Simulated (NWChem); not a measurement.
# NH3 (ammonia): B3LYP/6-31G(d) (spherical functions)

What is the energy change on altering one bond length of NH3 (ammonia) at B3LYP/6-31G* (spherical functions)? 

The results are computed with NWChem 7.3.0.

1 further run of the same task is left out (set aside as unsound or not needed). Runs told in other sessions of the task aren't counted.

**The experiment to reproduce.**

NIST CCCBDB quotes, for the gas: dipole moment 1.47 D.

The results are compared with them further down.

## (1) The structure to begin with

NH3 has 4 atoms, charge 0, and is taken as a singlet. As SMILES, `N`. Geometry: relaxed at PBE0-D4/def2-TZVP.

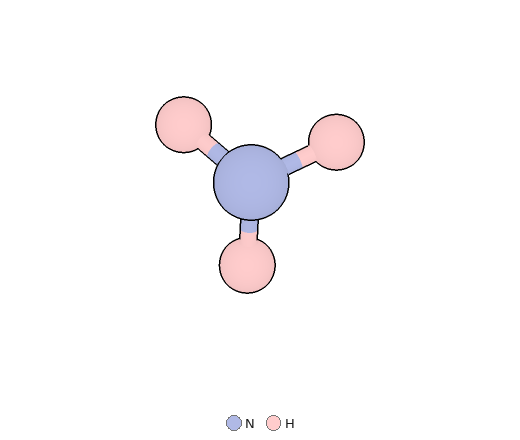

Viewed from a chosen angle; nitrogen light blue, hydrogen pink.

## (2) Energy and gradient at B3LYP/6-31G(d) (spherical functions)

Input file calc.nw:

```
START calc
memory 2200 mb

GEOMETRY units angstrom noautosym nocenter noautoz
  N    -0.069910    0.249470    0.110930
  H     0.490470   -0.301820    0.749180
  H    -0.887480   -0.301940   -0.118910
  H     0.466920    0.354280   -0.741200
END

BASIS spherical bse
  N library 6-31G*
  H library 6-31G*
END

DFT
  xc b3lyp
  grid xfine
  convergence energy 1e-08
  maxiter 100
  mulliken
  noprint "final vectors analysis"
END

TASK dft gradient
```

Started as:

```bash
$ nwchem calc.nw > calc.out
```

What it wrote:

```text
[...]
          Wavefunction type:  closed shell.
          No. of atoms     :     4
          No. of electrons :    10
[...]
          Charge           :     0
          Spin multiplicity:     1
[...]
          AO basis - number of functions:    20
[...]
              XC Information
              --------------
                         B3LYP Method XC Potential
                     Hartree-Fock (Exact) Exchange  0.200
                        Slater Exchange Functional  0.800 local
                    Becke 1988 Exchange Functional  0.720 non-local
              Lee-Yang-Parr Correlation Functional  0.810
                  VWN I RPA Correlation Functional  0.190 local
[...]
 d= 0,ls=0.0,diis     1    -56.5226647214 -6.85D+01  2.32D-02  2.15D-01     0.6
[...]
 d= 0,ls=0.0,diis     7    -56.5465519723 -1.86D-10  2.93D-07  1.27D-11     2.8
         Total DFT energy =      -56.546551972348
      One electron energy =      -99.717040926146
           Coulomb energy =       39.268976741586
    Exchange-Corr. energy =       -8.048027664753
 Nuclear repulsion energy =       11.949539876964
[...]
      Total Density - Mulliken Population Analysis
     ---------------------------------------------
    Atom       Charge   Shell Charges
 -----------   ------   -------------------------------------------------------
    1 N    7     7.90   2.00  0.79  2.50  0.91  1.67  0.03
    2 H    1     0.70   0.51  0.19
    3 H    1     0.70   0.51  0.19
    4 H    1     0.70   0.51  0.19
[...]
  wavefunction    = closed shell
                         DFT ENERGY GRADIENTS
    atom               coordinates                        gradient
                 x          y          z           x          y          z
   1 N      -0.132111   0.471430   0.209627    0.001917  -0.006853  -0.003050
   2 H       0.926854  -0.570357   1.415745   -0.002454   0.003135  -0.002042
   3 H      -1.677094  -0.570584  -0.224707    0.002904   0.003137   0.001334
   4 H       0.882351   0.669492  -1.400665   -0.002367   0.000581   0.003759
[...]
```

It took 4.2 s on 1 thread of Intel Xeon Platinum 8259CL at 2.50GHz (Skylake/Cascade Lake), shared host; peak memory 0.12 GiB.

## (3) The distorted shape: the energy at B3LYP/6-31G(d) (spherical functions)

Input file h3n.nw:

```
start h3n
title "H3N"
memory stack 880 mb heap 220 mb global 1100 mb
geometry units bohr noautosym nocenter noautoz
  N  -0.63938694  0.37238943  1.01484529
  H   0.41957778 -0.66939769  2.22096299
  H  -2.18437033 -0.66962445  0.58051064
  H   0.88235092  0.66949217 -1.40066500
end
basis spherical bse
  * library 6-31G*
end
dft
  xc b3lyp
  grid xfine
  convergence energy 1e-08
  maxiter 100
  mulliken
  print medium
end
task dft energy
```

Started as:

```bash
$ nwchem h3n.nw > h3n.out
```

What it wrote:

```text
[...]
          Wavefunction type:  closed shell.
          No. of atoms     :     4
          No. of electrons :    10
[...]
          Charge           :     0
          Spin multiplicity:     1
[...]
          AO basis - number of functions:    20
[...]
              XC Information
              --------------
                         B3LYP Method XC Potential
                     Hartree-Fock (Exact) Exchange  0.200
                        Slater Exchange Functional  0.800 local
                    Becke 1988 Exchange Functional  0.720 non-local
              Lee-Yang-Parr Correlation Functional  0.810
                  VWN I RPA Correlation Functional  0.190 local
[...]
 d= 0,ls=0.0,diis     1    -56.4318909595 -6.70D+01  3.57D-02  2.20D-01     0.6
[...]
 d= 0,ls=0.0,diis     8    -56.4659630412 -5.94D-10  5.80D-07  2.69D-10     3.2
         Total DFT energy =      -56.465963041238
      One electron energy =      -97.038107133927
           Coulomb energy =       37.878784445297
    Exchange-Corr. energy =       -7.901115917202
 Nuclear repulsion energy =       10.594475564594
[...]
      Total Density - Mulliken Population Analysis
     ---------------------------------------------
    Atom       Charge   Shell Charges
 -----------   ------   -------------------------------------------------------
    1 N    7     7.78   2.00  0.81  2.34  0.98  1.64  0.03
    2 H    1     0.69   0.51  0.18
    3 H    1     0.69   0.51  0.18
    4 H    1     0.85   0.36  0.48
[...]
```

Run time: 3.9 s. Hardware: 1 thread of Intel Xeon Platinum 8259CL at 2.50GHz (Skylake/Cascade Lake), shared host; peak memory 0.12 GiB.

## (4) What came out

Level: B3LYP/6-31G* (spherical functions).

| quantity | value |
| --- | --- |
| first shape: total energy | -56.54655 Eh |
| first shape: dipole moment | 1.84 D |
| first shape: largest force on an atom | 0.398 eV/Å |
| distorted shape: total energy | -56.46596 Eh |
| distorted shape: dipole moment | 1.77 D |
| distorted shape: HOMO energy | -6.86 eV |
| distorted shape: LUMO energy | -0.73 eV |
| distorted shape: HOMO–LUMO gap | 6.12 eV |
| energy change with the N1–H4 bond stretched from 1.013 to 1.519 Å | 2.193 eV |

**Reading.** With the N1–H4 bond stretched from 1.013 to 1.519 Å the energy rises by 2.19 eV (212 kJ/mol). The first shape isn't relaxed at this level, so the change isn't measured from a minimum. The largest force (first shape) is 0.40 eV/Å: the shape isn't a stationary point for this species at this level. Experiment gives 1.47 D for the dipole moment (NIST CCCBDB), so the computed value is 0.37 D (25 %) too high.
